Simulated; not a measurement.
# SiC (F-43m): V_C, q = +1

Wanted: the geometry of V_C at charge +1 in SiC (F-43m), and the states that it brings. We take a cell of 54 host atoms with 1 C taken out.

Main program and level: unnamed code; plane-wave PAW DFT, r2SCAN; relaxation and single points of a defect supercell at fixed charge in a uniform background.

## (1) Set-up

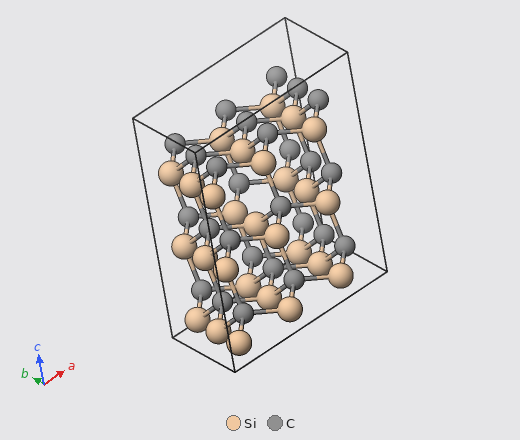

The starting structure, seen slightly off an axis (silicon light orange, carbon grey).

The cell holds 53 atoms: 27 Si and 26 C. Its edges and angles: a = 9.242 Å, b = 9.242 Å, c = 9.242 Å, α = 60.0°, β = 60.0°, γ = 60.0°. It derives from SiC (space group F-43m). Nearest the centre at fractional (0.417, 0.417, 0.417): Si28 at 1.89 Å, Si32 at 1.89 Å, Si44 at 1.89 Å, Si27 at 1.89 Å, C33 at 3.08 Å, C45 at 3.08 Å, C29 at 3.08 Å, C16 at 3.08 Å. The cell carries charge +1.

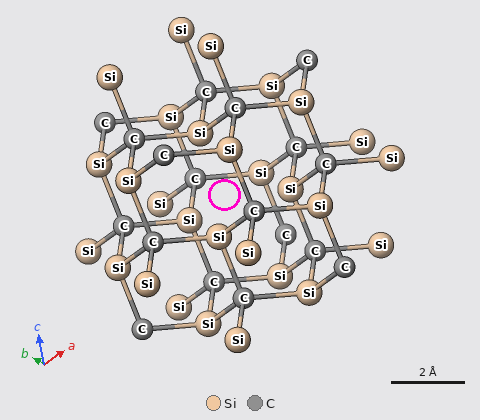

The atoms within 5 Å of the centre. A ring marks the centre wherever it is empty.

Screening for the image-charge correction: ε∞ = 7.01, ε0 = 10.34, computed on the host (DFPT, PBEsol, on the LDA cell), and a cell off the functional's own equilibrium shifts the ionic part.

The cell's shortest repeat is 9.2 Å.

Spin is on, and the cell's moment is fixed at 1 μB.

## (2) Relaxation, r2SCAN

Random displacements of about 0.05 Å break the site symmetry at the start, so that the relaxation can reach a distorted minimum if there is one. Forces are taken on a 2×2×2 shifted mesh. The cell holds 1 electron fewer than the neutral one, with a uniform background that keeps it neutral on the whole. The electron count is odd, so at least one spin is unpaired; this run locks the moment at 1 μB.

Input file qp1_M1.relax/input.yaml:

```yaml
crystal:
  lattice:
    - [0.0, 6.53484224, 6.53484224]
    - [6.53484224, 0.0, 6.53484224]
    - [6.53484224, 6.53484224, 0.0]
  atoms:
    - { symbol: Si, position: [0.0, 0.0, 0.0] }
    - { symbol: C, position: [0.08333333, 0.08333333, 0.08333333] }
    - { symbol: Si, position: [0.0, 0.0, 0.33333333] }
    - { symbol: C, position: [0.08333333, 0.08333333, 0.41666667] }
    - { symbol: Si, position: [0.0, 0.0, 0.66666667] }
    - { symbol: C, position: [0.08333333, 0.08333333, 0.75] }
    - { symbol: Si, position: [0.0, 0.33333333, 0.0] }
    - { symbol: C, position: [0.08333333, 0.41666667, 0.08333333] }
    - { symbol: Si, position: [0.0, 0.33333333, 0.33333333] }
    - { symbol: C, position: [0.08333333, 0.41666667, 0.41666667] }
    - { symbol: Si, position: [0.0, 0.33333333, 0.66666667] }
    - { symbol: C, position: [0.08333333, 0.41666667, 0.75] }
    - { symbol: Si, position: [0.0, 0.66666667, 0.0] }
    - { symbol: C, position: [0.08333333, 0.75, 0.08333333] }
    - { symbol: Si, position: [0.0, 0.66666667, 0.33333333] }
    - { symbol: C, position: [0.08333333, 0.75, 0.41666667] }
    - { symbol: Si, position: [0.0, 0.66666667, 0.66666667] }
    - { symbol: C, position: [0.08333333, 0.75, 0.75] }
    - { symbol: Si, position: [0.33333333, 0.0, 0.0] }
    - { symbol: C, position: [0.41666667, 0.08333333, 0.08333333] }
    - { symbol: Si, position: [0.33333333, 0.0, 0.33333333] }
    - { symbol: C, position: [0.41666667, 0.08333333, 0.41666667] }
    - { symbol: Si, position: [0.33333333, 0.0, 0.66666667] }
    - { symbol: C, position: [0.41666667, 0.08333333, 0.75] }
    - { symbol: Si, position: [0.33333333, 0.33333333, 0.0] }
    - { symbol: C, position: [0.41666667, 0.41666667, 0.08333333] }
    - { symbol: Si, position: [0.33333333, 0.33333333, 0.33333333] }
    - { symbol: Si, position: [0.33333333, 0.33333333, 0.66666667] }
    - { symbol: C, position: [0.41666667, 0.41666667, 0.75] }
    - { symbol: Si, position: [0.33333333, 0.66666667, 0.0] }
    - { symbol: C, position: [0.41666667, 0.75, 0.08333333] }
    - { symbol: Si, position: [0.33333333, 0.66666667, 0.33333333] }
    - { symbol: C, position: [0.41666667, 0.75, 0.41666667] }
    - { symbol: Si, position: [0.33333333, 0.66666667, 0.66666667] }
    - { symbol: C, position: [0.41666667, 0.75, 0.75] }
    - { symbol: Si, position: [0.66666667, 0.0, 0.0] }
    - { symbol: C, position: [0.75, 0.08333333, 0.08333333] }
    - { symbol: Si, position: [0.66666667, 0.0, 0.33333333] }
    - { symbol: C, position: [0.75, 0.08333333, 0.41666667] }
    - { symbol: Si, position: [0.66666667, 0.0, 0.66666667] }
    - { symbol: C, position: [0.75, 0.08333333, 0.75] }
    - { symbol: Si, position: [0.66666667, 0.33333333, 0.0] }
    - { symbol: C, position: [0.75, 0.41666667, 0.08333333] }
    - { symbol: Si, position: [0.66666667, 0.33333333, 0.33333333] }
    - { symbol: C, position: [0.75, 0.41666667, 0.41666667] }
    - { symbol: Si, position: [0.66666667, 0.33333333, 0.66666667] }
    - { symbol: C, position: [0.75, 0.41666667, 0.75] }
    - { symbol: Si, position: [0.66666667, 0.66666667, 0.0] }
    - { symbol: C, position: [0.75, 0.75, 0.08333333] }
    - { symbol: Si, position: [0.66666667, 0.66666667, 0.33333333] }
    - { symbol: C, position: [0.75, 0.75, 0.41666667] }
    - { symbol: Si, position: [0.66666667, 0.66666667, 0.66666667] }
    - { symbol: C, position: [0.75, 0.75, 0.75] }
  host:
    repeats: [3, 3, 3]
    atoms:
      - { symbol: Si, position: [0.0, 0.0, 0.0] }
      - { symbol: C, position: [0.25, 0.25, 0.25] }
total_charge: 1
basis:
  ecutwfc: 500
  xc_grid: 2
hamiltonian:
  xc: r2scan
kpoints:
  mp_grid: { grid: [2, 2, 2], shift: [0.5, 0.5, 0.5] }
magnetization:
  spin_polarized: true
  initial_magnetization: 1
  spin_locking: { lock_magnetization: hard }
scf:
  occupations: { method: fixed }
  max_iter: 100
output:
  forces: true
  charged_corrections:
    epsilon: 7.01
    static_epsilon: 10.34
    defect_position: [0.416667, 0.416667, 0.416667]
relax:
  f_tol: 0.02
  max_steps: 80
  random_displacement: { amplitude: 0.05, seed: 215 }
checkpoint:
  write: "../qp1_M1.relax.run"
  compress: false
  write_wavefunctions: true
  write_every: 100000
```

The run is started by

```
$ dft run input.yaml --threads 4 --pin off --max-ram 7536MiB --backend cpu --events-out ev --progress --plain --runs-dir out
```

Numbers of over 12 decimals in the logs are rounded to 6 here.

What it wrote:

```text
[... repeated set-up lines and file paths are left out, and long positions are rounded to six places ...]
Warning: This run holds its total moment fixed (magnetization.spin_locking.lock_magnetization: hard) and mixes its density by anderson or broyden (scf.mixing.algorithm, typed or taken by auto). [...]
Engine: dft, aarch64-unknown-linux-gnu
Pseudopotentials: kind: paw
Pseudopotential: Si, paw, valence charge 4, recommended cutoff 500 eV (meta_gga), Si.paw
Pseudopotential: C, paw, valence charge 4, recommended cutoff 500 eV (meta_gga), C.paw
Functional definition: r2SCAN
  parameter k0 = 0.174
  parameter k1 = 0.065
  parameter a1 = 4.9479
  exchange = r2scan_x(k0 = k0, k1 = k1, a1 = a1)
  correlation = r2scan_c
Crystal: 53 atoms, lattice volume = 558.130 Å³
Basis set: ecut = 500 eV, 14163 PW (Γ), exchange–correlation on 144×144×144 points (8 copies of the dense FFT grid, shifted against one another)
Bands: 159, of which v1, the nominal top of the filled ones, is band 106 counted from 1 (105 counted from 0)
Symmetry: 1 space group operations
k-points: 4 of 8 (time reversal used)
Non-local potential: Si, projectors of the file, l = 0: 2, l = 1: 2, l = 2: 2
Non-local potential: C, projectors of the file, l = 0: 2, l = 1: 2, l = 2: 1
PAW form: soft (Blöchl's): semilocal exchange-correlation on the pseudo side does not see the compensation charge
PAW frozen core: Si, regenerated for the run's functional (the file was generated under x = pbe(κ = 0.804, μ = 0.219515), c = pbe(β = 0.066725))
PAW frozen core: C, regenerated for the run's functional (the file was generated under x = pbe(κ = 0.804, μ = 0.219515), c = pbe(β = 0.066725))
PAW one-centre angular grid: Si, 302 points (default); XC on 160 Gauss nodes
PAW one-centre angular grid: C, 302 points (default); XC on 239 of its mesh's 2573 points in the sphere
Initial density: superposition of atomic densities (chi_scale 0.1, normalization cell)
Starting moments: Σ|m| = 1 μB on 53 of 53 sites
Initial wavefunctions: pseudopotential atomic-orbital guess
Functional: x = r2scan, c = r2scan; τ floored in thin density (d = 2e-4 eV/Å³)
SCF iter   1: F=—  HF=-23856.516059 eV  |F-HF|=—  |Δ(HF+E_count)|=         —  Δρ=7.38e-2 (↑7.27e-2 ↓7.38e-2)  dr2=1.56e2  dr2_τ=3.93e0  dr2_m=1.05e-2  M=1.000 μB ∫|m|=1.000 μB  β_m=1.20  ethr=3.10e-3  ⟨swp⟩=4.2  Hψ=4442  notcnv=0  defer=398
preconditioner: auto → Resta (q_TF=auto, 2.320 Å⁻¹)  ε∞=3.9  [insulator: Δε(μ)=0.242 eV  Ē_g=13.483 eV  n_scr=112 (ndim 8)  ℏωp=22.8 eV  f_vac=0.000  ε∞_Penn≈3.9]
spin=Collinear: Resta preconditioning applied to the charge; magnetization (m = ρ↑ − ρ↓) channel mixes plain (no charge-response kernel on spin).
SCF iter   2: F=—  HF=-23827.417189 eV  |F-HF|=—  |Δ(HF+E_count)|=    2.91e1  Δρ=4.20e-2 (↑4.20e-2 ↓4.20e-2)  dr2=4.95e1  dr2_τ=3.42e-1  dr2_m=5.31e-3  M=1.000 μB ∫|m|=1.043 μB  β_m=1.20  ethr=3.10e-3  ⟨swp⟩=3.0  Hψ=2246  notcnv=0  defer=404  κ⁻¹=1.0e0(r=1)
SCF iter   3: F=—  HF=-23817.943378 eV  |F-HF|=—  |Δ(HF+E_count)|=    9.47e0  Δρ=1.58e-2 (↑1.57e-2 ↓1.58e-2)  dr2=4.05e0  dr2_τ=1.66e-2  dr2_m=1.66e-3  M=1.000 μB ∫|m|=1.145 μB  β_m=1.20  ethr=3.10e-3  ⟨swp⟩=3.0  Hψ=2171  notcnv=0  defer=410  κ⁻¹=6.9e-2(r=2)
SCF iter   4: F=—  HF=-23818.304127 eV  |F-HF|=—  |Δ(HF+E_count)|=   3.61e-1  Δρ=1.05e-2 (↑1.05e-2 ↓1.05e-2)  dr2=1.46e0  dr2_τ=7.78e-3  dr2_m=8.98e-5  M=1.000 μB ∫|m|=1.142 μB  β_m=1.20  ethr=1.92e-3  ⟨swp⟩=3.0  Hψ=1798  notcnv=0  defer=411  κ⁻¹=3.1e-3(r=3)
SCF iter   5: F=—  HF=-23818.560941 eV  |F-HF|=—  |Δ(HF+E_count)|=   2.57e-1  Δρ=1.18e-3 (↑1.15e-3 ↓1.18e-3)  dr2=2.88e-2  dr2_τ=3.28e-4  dr2_m=3.33e-4  M=1.000 μB ∫|m|=1.132 μB  β_m=1.20  ethr=6.90e-4  ⟨swp⟩=3.0  Hψ=1752  notcnv=0  defer=411  κ⁻¹=9.5e-5(r=4)
SCF iter   6: F=—  HF=-23818.560684 eV  |F-HF|=—  |Δ(HF+E_count)|=   2.57e-4  Δρ=7.45e-4 (↑7.44e-4 ↓7.45e-4)  dr2=1.09e-2  dr2_τ=6.53e-5  dr2_m=3.73e-5  M=1.000 μB ∫|m|=1.122 μB  β_m=1.20  ethr=1.37e-5  ⟨swp⟩=2.6  Hψ=1570  notcnv=0  defer=412  κ⁻¹=7.6e-5(r=5)
SCF iter   7: F=—  HF=-23818.560940 eV  |F-HF|=—  |Δ(HF+E_count)|=   2.56e-4  Δρ=3.13e-4 (↑3.03e-4 ↓3.13e-4)  dr2=1.38e-3  dr2_τ=1.01e-5  dr2_m=1.52e-5  M=1.000 μB ∫|m|=1.122 μB  β_m=1.20  ethr=5.18e-6  ⟨swp⟩=2.9  Hψ=1555  notcnv=0  defer=412  κ⁻¹=6.0e-6(r=6)
SCF iter   8: F=—  HF=-23818.561012 eV  |F-HF|=—  |Δ(HF+E_count)|=   7.21e-5  Δρ=2.06e-4 (↑2.03e-4 ↓2.06e-4)  dr2=5.79e-4  dr2_τ=3.28e-6  dr2_m=2.81e-6  M=1.000 μB ∫|m|=1.121 μB  β_m=1.20  ethr=6.53e-7  ⟨swp⟩=2.0  Hψ=1891  notcnv=0  defer=411  κ⁻¹=2.7e-6(r=7)
SCF iter   9: F=—  HF=-23818.561251 eV  |F-HF|=—  |Δ(HF+E_count)|=   2.39e-4  Δρ=3.84e-5 (↑3.84e-5 ↓3.78e-5)  dr2=2.79e-5  dr2_τ=1.45e-7  dr2_m=8.82e-7  M=1.000 μB ∫|m|=1.121 μB  β_m=1.20  ethr=2.74e-7  ⟨swp⟩=2.1  Hψ=1721  notcnv=0  defer=412  κ⁻¹=2.0e-7(r=8)
SCF iter  10: F=—  HF=-23818.561260 eV  |F-HF|=—  |Δ(HF+E_count)|=   8.41e-6  Δρ=2.00e-5 (↑1.92e-5 ↓2.00e-5)  dr2=7.77e-6  dr2_τ=3.36e-8  dr2_m=6.96e-8  M=1.000 μB ∫|m|=1.121 μB  β_m=1.20  ethr=4.74e-9  ⟨swp⟩=4.0  Hψ=3597  notcnv=0  κ⁻¹=1.3e-7(r=8)
SCF iter  11: F=—  HF=-23818.561255 eV  |F-HF|=—  |Δ(HF+E_count)|=   4.20e-6  Δρ=9.20e-6 (↑9.20e-6 ↓8.73e-6)  dr2=1.46e-6  dr2_τ=8.18e-9  dr2_m=4.43e-8  M=1.000 μB ∫|m|=1.121 μB  β_m=1.20  ethr=3.68e-9  ⟨swp⟩=3.9  Hψ=3124  notcnv=0  κ⁻¹=3.2e-7(r=8)
SCF iter  12: F=-23818.561255 eV  HF=-23818.561255 eV  |F-HF|=1.78e-8  |Δ(HF+E_count)|=   8.02e-8  Δρ=4.58e-6 (↑4.39e-6 ↓4.58e-6)  dr2=4.12e-7  dr2_τ=1.81e-9  dr2_m=6.47e-9  M=1.000 μB ∫|m|=1.121 μB  ethr=6.90e-10  ⟨swp⟩=3.2  Hψ=2782  notcnv=0
SCF 1 converged in 12 iterations: F = -23818.561255 eV  dr2 = 4.12e-7
  greatest PAW one-centre occupation: 0.670 electrons in one spin orbital (limit 2), on the C atom at site 25 (counted from 0), in its partial waves of l = 0
relax step   1: F+E_penalty+E_count = -23818.56125529 eV  Δ(F+E_penalty+E_count) = +0.000e0 eV  max|allowed force component| = 2.228e0 eV/Å  Δτ_max = 0.0000 Å  (12 SCF iters, dr2 threshold 1.00e-5 eV, accepted)
[... the SCF cycles and remarks between the steps are left out from here to the last step ...]
relax step   2: F+E_penalty+E_count = -23819.97998446 eV  Δ(F+E_penalty+E_count) = -1.419e0 eV  max|allowed force component| = 1.006e0 eV/Å  Δτ_max = 0.1192 Å  (8 SCF iters, dr2 threshold 1.00e-4 eV, accepted)
relax step   3: F+E_penalty+E_count = -23820.42042529 eV  Δ(F+E_penalty+E_count) = -4.404e-1 eV  max|allowed force component| = 6.145e-2 eV/Å  Δτ_max = 0.0416 Å  (7 SCF iters, dr2 threshold 6.33e-5 eV, accepted)
relax step   4: F+E_penalty+E_count = -23820.42260475 eV  Δ(F+E_penalty+E_count) = -2.179e-3 eV  max|allowed force component| = 4.788e-2 eV/Å  Δτ_max = 0.0228 Å  (10 SCF iters, accepted)
relax step   5: F+E_penalty+E_count = -23820.42281483 eV  Δ(F+E_penalty+E_count) = -2.101e-4 eV  max|allowed force component| = 3.141e-2 eV/Å  Δτ_max = 0.0119 Å  (9 SCF iters, accepted)
relax step   6: F+E_penalty+E_count = -23820.42303259 eV  Δ(F+E_penalty+E_count) = -2.178e-4 eV  max|allowed force component| = 1.891e-2 eV/Å  Δτ_max = 0.0065 Å  (7 SCF iters, dr2 threshold 4.24e-7 eV, accepted)
iter 1 solved again at ethr=8.07e-12 eV; its pass at ethr=3.10e-3 eV (dr2=1.70e-8 eV) is discarded
SCF iter   1: F=—  HF=-23820.423033 eV  |F-HF|=—  |Δ(HF+E_count)|=         —  Δρ=1.05e-6 (↑8.65e-7 ↓1.05e-6)  dr2=1.70e-8  dr2_τ=6.04e-11  dr2_m=8.05e-10  M=1.000 μB ∫|m|=1.114 μB  β_m=1.20  ethr=8.07e-12  ⟨swp⟩=1.0  Hψ=3008  notcnv=0  defer=381
SCF iter   2: F=-23820.423033 eV  HF=-23820.423033 eV  |F-HF|=3.55e-9  |Δ(HF+E_count)|=   9.47e-9  Δρ=7.13e-7 (↑6.06e-7 ↓7.13e-7)  dr2=8.51e-9  dr2_τ=2.46e-11  dr2_m=1.43e-10  M=1.000 μB ∫|m|=1.114 μB  ethr=8.06e-12  ⟨swp⟩=1.4  Hψ=2887  notcnv=0
SCF 7 converged in 2 iterations: F = -23820.423033 eV  dr2 = 8.51e-9
relax step   7: F+E_penalty+E_count = -23820.42303260 eV  Δ(F+E_penalty+E_count) = -5.661e-9 eV  max|allowed force component| = 1.893e-2 eV/Å  Δτ_max = 0.0000 Å  (2 SCF iters, accepted)
NSCF: frozen V_eff on 4 k-points
the band table was solved once a step of the walk had ended and its energy, with any forces and stress, was formed, with the checks that follow a solve (7406 applications of the Hamiltonian). They found nothing against the state; [...]
iter 1 solved again at ethr=4.04e-12 eV; its pass at ethr=3.10e-3 eV (dr2=8.52e-9 eV) is discarded
SCF iter   1: F=—  HF=-23820.423033 eV  |F-HF|=—  |Δ(HF+E_count)|=         —  Δρ=7.13e-7 (↑6.06e-7 ↓7.13e-7)  dr2=8.50e-9  dr2_τ=2.47e-11  dr2_m=1.45e-10  M=1.000 μB ∫|m|=1.114 μB  β_m=1.20  ethr=4.04e-12  ⟨swp⟩=1.0  Hψ=3536  notcnv=0
SCF iter   2: F=-23820.423033 eV  HF=-23820.423033 eV  |F-HF|=2.27e-9  |Δ(HF+E_count)|=   3.14e-9  Δρ=5.10e-7 (↑4.61e-7 ↓5.10e-7)  dr2=4.57e-9  dr2_τ=1.34e-11  dr2_m=4.38e-11  M=1.000 μB ∫|m|=1.114 μB  ethr=4.03e-12  ⟨swp⟩=3.0  Hψ=2272  notcnv=0
SCF 8 converged in 2 iterations: F = -23820.423033 eV  dr2 = 4.57e-9
NSCF: frozen V_eff on 4 k-points
the band table was solved once a step of the walk had ended and its energy, with any forces and stress, was formed, with the checks that follow a solve (4626 applications of the Hamiltonian). They found nothing against the state; [...]
SCF converged after 2 iterations
Stability not checked: this state was not tested for a lower state beside it, because the mixer in use, unlike msr1, does not test its closes by its own steps (another_mixer; see scf.mixing.algorithm and scf.lower_state_search)
Magnetization: 1.0000 μB (106.0000 up, 105.0000 down)
Absolute magnetization: 1.1170 μB (∫|ρ↑−ρ↓|, with the PAW one-centre terms)
Spin contamination: 0.0094 ħ² per cell (⟨S²⟩ above its minimum at these occupations)
Per-site moments (μB) at R_I (Å): [(0.000489432, 0.777586), (0.000824867, 0.775535), (0.00677298, 0.775535), [... 50 left out ...]
Free energy (F): -23820.423033 eV
Harris-Foulkes:  -23820.423033 eV  (|F-HF|=2.27e-9)
Internal energy: -23820.423033 eV  (E = F + TS)
E sigma→0 (E₀):  -23820.423033 eV
Fermi energy:    11.238147 (↑ 11.238147, ↓ 8.986918) eV
--- Per-component energies (eV) ---
  E_band       = 644.091999
  E_kinetic    = 3553.860683
  E_local      = -2873.858061  (includes V_loc(G=0)·N_el)
  E_nonlocal   = 1330.813958
  E_hartree    = 920.411065
  E_xc         = -2673.030330
  E_vxc        = -3115.530749  (∫ρ·V_xc dr)
  E_paw        = -16645.259918  (= ΣΔE_a)
  E_vpaw       = -238.189474  (= ΣTr[D̂ρ^β])
  E_aug_tail   = 0.000217  (compensation charges beyond the density's cutoff)
  E_vtau       = 146.173286  (kinetic-family band-sum trace: ∫τ·v_τ [+ j·A + Jᵃ·Aᵃ] dr)
  E_ewald      = -7430.652839
  E_core_change = -2.707808  (= ΣΔE_core)
  E_smearing   = -0.000000  (= −TS)
  E_closure    = 0.000000  (closes the sum)
  E_deformation_potential = 17.871423  (in the stress; not in F)
  Σ components = -23820.423033   (vs F -23820.423033, Δ=0.00e0)
--- Forces (eV/Å), atoms counted from 1 ---
  atom   1  Si     0.00163540     0.00135614     0.00077612
  atom   2  C     -0.00037668    -0.00060525    -0.00059572
  [... 9 atoms left out ...]
  atom  12  C     -0.00159837    -0.00053466     0.00013259
  [... 13 atoms left out ...]
  atom  26  C     -0.00318927    -0.00168126     0.00158029
  atom  27  Si     0.01056528     0.01339417    -0.00649096
  atom  28  Si    -0.00631837     0.00863310     0.01054697
  atom  29  C     -0.00045201    -0.00184160    -0.00180871
  [... 1 atom left out ...]
  atom  31  C     -0.00173134     0.00104410    -0.00031079
  atom  32  Si     0.00151510     0.00439885    -0.00942906
  atom  33  C      0.00082705    -0.00314175     0.00380420
  [... 10 atoms left out ...]
  atom  44  Si     0.00530369    -0.01900712     0.00158262
  atom  45  C     -0.00303870     0.00404248     0.00053843
  [... 8 atoms left out ...]
  max |Σ_I F_I| component: 3.74e-3 eV/Å
--- Charged-cell corrections in eV (Makov–Payne, q = +1.000 e, ε = 10.340) ---
  F (periodic)     = -23820.423033  (uncorrected; the corrections below are reported, never added to it)
  E_corr1          = +0.244266  (monopole, q²α_M/2εL)
  F Makov-Payne    = -23820.178767  (F + E_corr1; no measured alignment; for a localised charge, not one spread in a band: unchecked)
  no potential alignment in this run, which stands beside a crystal: run the host's input off dft write-host-input, and read the two finished runs by dft place-levels (neither reads a slab, a wire or a sheet, whose cell leaves a vacuum)
--- Band table (eV; the first three rows and the last of 8) ---
  k-point 0 ↑: bands = ["-6.7779", "-5.6999", "-5.0549", "-5.0537", [... 151 left out ...] "17.7115", "17.7184", "17.8157", "17.8161"]
  k-point 1 ↑: bands = ["-6.4151", "-6.0507", "-5.6788", "-5.3852", [... 151 left out ...] "17.7141", "17.7881", "17.8230", "17.9220"]
  [... further k-points left out ...]
--- Relaxed structure (7 steps of the walk, 7 accepted, 0 SCFs on fresh bases) ---
  F+E_penalty+E_count = -23820.42303260 eV   max|allowed force component| = 1.893e-2 eV/Å
  atoms:
    - { symbol: Si, position: [0.000113, 7.599848644074138e-5, 0.000208] }
    - { symbol: C, position: [0.083555, 0.083480, 0.083651] }
    [... 9 atoms left out ...]
    - { symbol: C, position: [0.083329, 0.417651, 0.749264] }
    [... 13 atoms left out ...]
    - { symbol: C, position: [0.417735, 0.417732, 0.083094] }
    - { symbol: Si, position: [0.330066, 0.330249, 0.329938] }
    - { symbol: Si, position: [0.331253, 0.331253, 0.674744] }
    - { symbol: C, position: [0.417853, 0.417791, 0.749423] }
    [... 1 atom left out ...]
    - { symbol: C, position: [0.417722, 0.749084, 0.083388] }
    - { symbol: Si, position: [0.331279, 0.674497, 0.331284] }
    - { symbol: C, position: [0.417836, 0.749163, 0.417922] }
    [... 10 atoms left out ...]
    - { symbol: Si, position: [0.674731, 0.331066, 0.331513] }
    - { symbol: C, position: [0.749316, 0.417793, 0.417956] }
    [... 8 atoms left out ...]
```

The job ended after 6.8 min (4 threads of Arm Neoverse V1, shared host; peak memory 3.2 GiB; 27 min of CPU time).

(Continued in part 2 of 2.)

[Logs are printed without paths, hosts, clocks, repeated set-up lines and the standing remarks that a program may print on its own settings, such as how far it seeks lower states.]

[Hosts, paths, dates, database ids (printed as entryN), source tags and the programs' standing remarks are cut or masked in the printed files.]

[A defect's name tells the site on which it was built; relaxed atoms can leave that site.]

[For some hosts the program warned that the k-mesh of the response run may be too coarse for force constants and the static dielectric constant; such warnings are not shown here.]
